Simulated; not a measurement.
# C₄H₉Cl: a short trajectory

What does C₄H₉Cl do in its first 15 fs with a Nosé-Hoover thermostat, with the temperature set to 1500 K?

The runs use an electronic-structure code, Gaussian basis; r2SCAN/6-31G*.

**1. The geometry**

The geometry comes from an earlier relaxation with PBE0-D4 in a triple-zeta def2 set; it is a stationary point, not always the lowest conformer.

14 atoms, charge 0, spin multiplicity 1.

Atoms are counted from 1 here; the program's logs count them from 0.

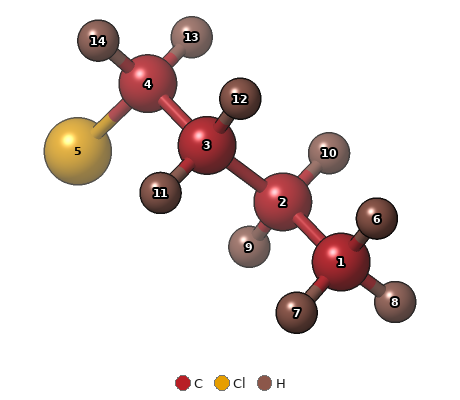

The structure; carbon red, chlorine amber, hydrogen brown; atoms are numbered from 1 in the order of the file.

Geometry (Å):

```xyz
14
charge 0, multiplicity 1
C    -1.5244    0.7595    0.9721
C    -0.6191    0.4085   -0.1952
C     0.5532   -0.4635    0.2201
C     1.4738   -0.8515   -0.9128
Cl    2.3232    0.5615   -1.6100
H    -1.9398   -0.1387    1.4381
H    -0.9763    1.3073    1.7436
H    -2.3608    1.3851    0.6535
H    -0.2383    1.3231   -0.6587
H    -1.1957   -0.1112   -0.9695
H     1.1355    0.0366    1.0011
H     0.1776   -1.3960    0.6612
H     0.9256   -1.3136   -1.7348
H     2.2525   -1.5363   -0.5799
```

**2. Dynamics**

File in.yaml:

```yaml
crystal:
  periodic: [false, false, false]
  atoms:
    - {symbol: C, position_ang: [-1.524430, 0.759474, 0.972096]}
    - {symbol: C, position_ang: [-0.619106, 0.408526, -0.195168]}
    - {symbol: C, position_ang: [0.553207, -0.463457, 0.220057]}
    - {symbol: C, position_ang: [1.473763, -0.851547, -0.912843]}
    - {symbol: Cl, position_ang: [2.323229, 0.561515, -1.610028]}
    - {symbol: H, position_ang: [-1.939843, -0.138668, 1.438117]}
    - {symbol: H, position_ang: [-0.976273, 1.307297, 1.743619]}
    - {symbol: H, position_ang: [-2.360814, 1.385098, 0.653498]}
    - {symbol: H, position_ang: [-0.238304, 1.323086, -0.658665]}
    - {symbol: H, position_ang: [-1.195709, -0.111158, -0.969481]}
    - {symbol: H, position_ang: [1.135519, 0.036556, 1.001073]}
    - {symbol: H, position_ang: [0.177604, -1.396009, 0.661207]}
    - {symbol: H, position_ang: [0.925627, -1.313590, -1.734795]}
    - {symbol: H, position_ang: [2.252528, -1.536324, -0.579889]}
basis:
  gaussian: {orbitals: "6-31G*"}
hamiltonian: {xc: {name: r2SCAN}}
md: {timestep: 0.5 fs, n_steps: 30, ensemble: nvt_nose_hoover, temperature: 1500, initial_velocities: maxwell_boltzmann, seed: 468}
```

On the command line:

```sh
dft run in.yaml --threads 4 --pin off --events-out ev --progress --plain --max-ram 10444MiB
```

Log, shortened:

```text
Functional definition: r2SCAN
  name "r2SCAN"
  cite "Furness, Kaplan, Ning, Perdew & Sun, J. Phys. Chem. Lett. 11, 8208 (2020) doi:10.1021/acs.jpclett.0c02405"
  cite "Furness, Kaplan, Ning, Perdew & Sun, J. Phys. Chem. Lett. 11, 9248 (2020) doi:10.1021/acs.jpclett.0c03077"
  parent r2scan
[...]
1295 factors; their error is unknown
[...]
mean field -16813.76012585 eV, -617.8942878490 hartree, gradient 4.3e-5 eV, S^2 0.000000; 0 other end points of the search recorded, 0 dependent functions left out
[...]
reference -16813.76013369 eV, -617.8942881372 hartree; 25, 25 occupied and 72, 72 virtual orbitals, 1295 factors
md step     0: t =     0.00 fs  T =  1500.0 K  F+E_penalty+E_count = -16813.76012585 eV  E_kin = 2.326680 eV  conserved = -16811.43344587 eV  (27 SCF iters)
[...]
md step     7: t =     3.50 fs  T =   693.9 K  F+E_penalty+E_count = -16812.49590825 eV  E_kin = 1.076250 eV  conserved = -16811.41993541 eV  (30 SCF iters)
[...]
md step    14: t =     7.00 fs  T =   517.0 K  F+E_penalty+E_count = -16812.22370940 eV  E_kin = 0.802001 eV  conserved = -16811.42332416 eV  (30 SCF iters)
[...]
md step    21: t =    10.50 fs  T =   944.7 K  F+E_penalty+E_count = -16812.89111332 eV  E_kin = 1.465290 eV  conserved = -16811.43016203 eV  (31 SCF iters)
[...]
md step    28: t =    14.00 fs  T =   769.6 K  F+E_penalty+E_count = -16812.60518977 eV  E_kin = 1.193792 eV  conserved = -16811.42131283 eV  (32 SCF iters)
[...]
md step    30: t =    15.00 fs  T =   777.2 K  F+E_penalty+E_count = -16812.61576989 eV  E_kin = 1.205600 eV  conserved = -16811.42173928 eV  (48 SCF iters)
Total energy: -16812.61577810 eV, -617.8522338449 hartree
Atom 0 at    -1.569867     0.831946     1.035840 Å, force     1.497442     0.393858     1.307726 eV/Å
Atom 1 at    -0.687168     0.347708    -0.191745 Å, force     0.188967     2.433979     1.284866 eV/Å
Atom 2 at     0.519796    -0.510348     0.165725 Å, force    -0.066956    -2.197293     0.119239 eV/Å
Atom 3 at     1.554654    -0.935741    -0.914086 Å, force    -0.768653    -1.787050    -0.687958 eV/Å
Atom 4 at     2.344476     0.601473    -1.624069 Å, force    -0.255132    -1.415478     0.302334 eV/Å
Atom 5 at    -2.140925     0.059374     1.674422 Å, force     1.150925     1.011924    -0.829259 eV/Å
Atom 6 at    -0.843513     1.557481     1.678652 Å, force    -1.550694    -2.130636    -0.826343 eV/Å
Atom 7 at    -2.279198     1.576993     0.682094 Å, force    -0.507019    -0.144421    -0.328424 eV/Å
Atom 8 at    -0.387765     1.400599    -0.491981 Å, force     0.374710    -1.324513    -0.497685 eV/Å
Atom 9 at    -1.250524    -0.067418    -1.006777 Å, force    -0.561438    -0.431764    -0.424390 eV/Å
Atom 10 at     1.135419    -0.073741     0.960839 Å, force    -0.288634     0.207906     0.177473 eV/Å
Atom 11 at     0.155548    -1.545064     0.569145 Å, force     0.382187     1.553710    -0.398303 eV/Å
Atom 12 at     1.157635    -1.686294    -1.767478 Å, force     0.465995     2.324130     1.388948 eV/Å
Atom 13 at     2.273093    -1.647794    -0.388557 Å, force    -0.061699     1.505650    -0.588224 eV/Å
Dipole moment:    -0.260912    -0.301376     0.207227 e Å
```

Run time: 30 s. Hardware: 4 threads of Intel Xeon 6975P-C, shared host.

**3. Frames and traces**

One row in 2; energies are counted from the first frame:

```
time (fs)  T (K)  potential (meV)  conserved (meV)  C4–H13 (Å)
      0.0   1500              0.0             0.00       1.091
      1.0   1313            296.6             6.76       1.155
      2.0    957            857.1            15.57       1.201
      3.0    738           1197.7            15.24       1.220
      4.0    674           1293.6            12.27       1.208
      5.0    658           1317.6            11.00       1.167
      6.0    622           1372.8             9.39       1.107
      7.0    517           1536.4            10.12       1.044
      8.0    410           1710.0            16.43       1.003
      9.0    518           1541.8            16.36       1.005
     10.0    826           1056.0             6.25       1.047
     11.0    994            794.3             3.76       1.110
     12.0    914            926.1            10.85       1.169
     13.0    801           1106.2            13.70       1.208
     14.0    770           1154.9            12.13       1.220
     15.0    777           1144.4            11.71       1.204
```

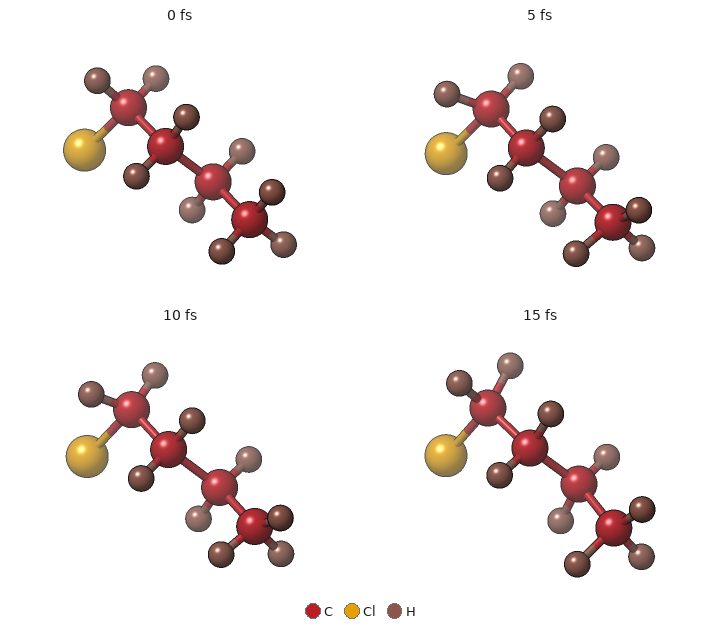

Four frames; sticks are those of the first frame.

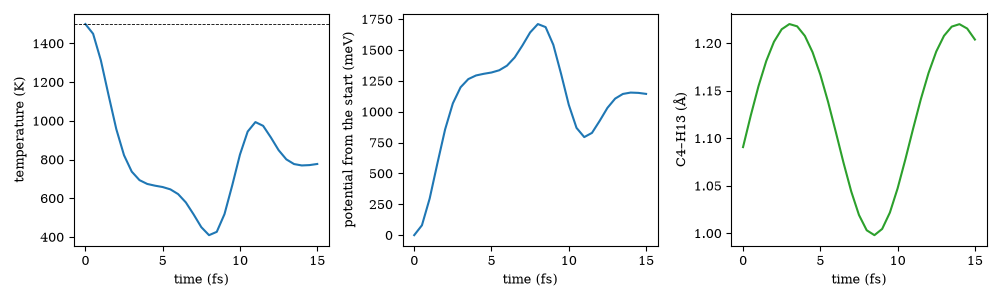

Temperature (the set value dashed), potential energy and the bond that swings most.

Positions (Å) and forces (eV/Å) at 15.0 fs:

```xyz
14

C    -1.570    0.832    1.036    1.497    0.394    1.308
C    -0.687    0.348   -0.192    0.189    2.434    1.285
C     0.520   -0.510    0.166   -0.067   -2.197    0.119
C     1.555   -0.936   -0.914   -0.769   -1.787   -0.688
Cl    2.344    0.601   -1.624   -0.255   -1.415    0.302
H    -2.141    0.059    1.674    1.151    1.012   -0.829
H    -0.844    1.557    1.679   -1.551   -2.131   -0.826
H    -2.279    1.577    0.682   -0.507   -0.144   -0.328
H    -0.388    1.401   -0.492    0.375   -1.325   -0.498
H    -1.251   -0.067   -1.007   -0.561   -0.432   -0.424
H     1.135   -0.074    0.961   -0.289    0.208    0.177
H     0.156   -1.545    0.569    0.382    1.554   -0.398
H     1.158   -1.686   -1.767    0.466    2.324    1.389
H     2.273   -1.648   -0.389   -0.062    1.506   -0.588
```

**4. Summary of results**

| quantity | value |
| --- | --- |
| length | 30 steps of 0.5 fs |
| temperature, first and last frame | 1500, 777 K |
| temperature, second half | mean 742 K, from 410 to 994 K |
| swing of the potential | 1710 meV |
| largest change of the conserved energy | 18.20 meV |
| range of C4–H13 | 0.998 to 1.220 Å |

**Reading.** From 1500 K at the start the temperature swings between 410 and 1500 K: with 14 atoms it has no steady value yet; starting near a minimum, about half of the kinetic energy flows into the potential. The conserved energy moves by 18.20 meV, 1.1 % of the potential's swing, so the step is short enough for this stretch. C4–H13 swings as far as any bond, by 0.22 Å; no bond breaks. A run of 15 fs gives no averages.
